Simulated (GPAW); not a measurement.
The P K edge of atom 2 in SnP (I4mm), with 1 Sn at 2.55 Å and 4 Sn at 2.74 Å (distorted square pyramidal, site symmetry 4mm), was computed in 2 ways: excited-electron core hole (neutral cell) and no core hole. Program and functional: GPAW, LDA, Gaussian full width 0.9 eV up to 4 eV, rising linearly to 3.5 eV at 25 eV; cells of 2 and 12 atoms (the run without a hole in the smaller).

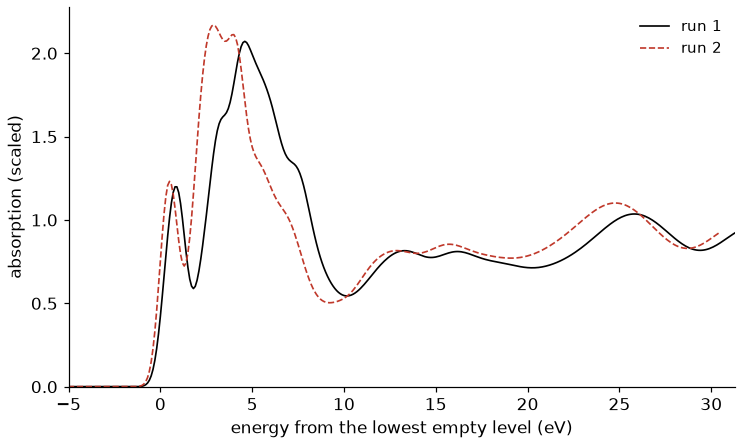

Each run is counted from its own lowest empty level or Fermi level and scaled to a mean of 1 over its first 20 eV.

Which run is which?

Run 1: no core hole (area from −2 to 6 eV 8.4, main maxima 0.8 eV (1.20), 4.6 eV (2.07) and 13.3 eV (0.82)). Run 2: excited-electron core hole (neutral cell) (area from −2 to 6 eV 9.4, main maxima 0.5 eV (1.23), 2.9 eV (2.17), 4.0 eV (2.11) and 15.7 eV (0.85)). With each curve scaled to its own mean, the area from −2 to 6 eV with the hole is 9.4 against 8.4, and the centre of weight from −1 to 20 eV moves by -0.3 eV (first and strongest maxima below 20 eV: 0.8 eV (1.20), 4.6 eV (2.07) and 13.3 eV (0.82) without the hole, 0.5 eV (1.23), 2.9 eV (2.17) and 4.0 eV (2.11) with it); the shape changes all the same, by 30 % r.m.s.

Wall times of the underlying runs (GPAW, LDA, SnP, cutoff 430 eV), all on 4 MPI ranks of Arm Neoverse V2, shared host:

| run | atoms | k-mesh | spectrum's k-mesh | empty bands | core hole | wall time |
| --- | --- | --- | --- | --- | --- | --- |
| SCF | 2 | 9×9×9 | – | – | – | 5 s |
| core-level spectrum | 2 | 12×12×12 | 11×11×11 | 29 | – | 66 s |
| core-level spectrum | 12 | 5×5×4 | 6×6×5 | 159 | XCH | 10 min |

[Hosts, paths, dates, database ids (printed as entryN), source tags and the programs' standing remarks are cut or masked in the printed files.]

[Lists of maxima count a maximum above −3 eV only where it reaches 4 % of the highest in the window and stands out from its surroundings by 2 % of it (1.5 % where it reaches 55 %); shoulders and weaker maxima are passed over, and of the rest the first, up to two pre-edge ones and the few strongest are named.]
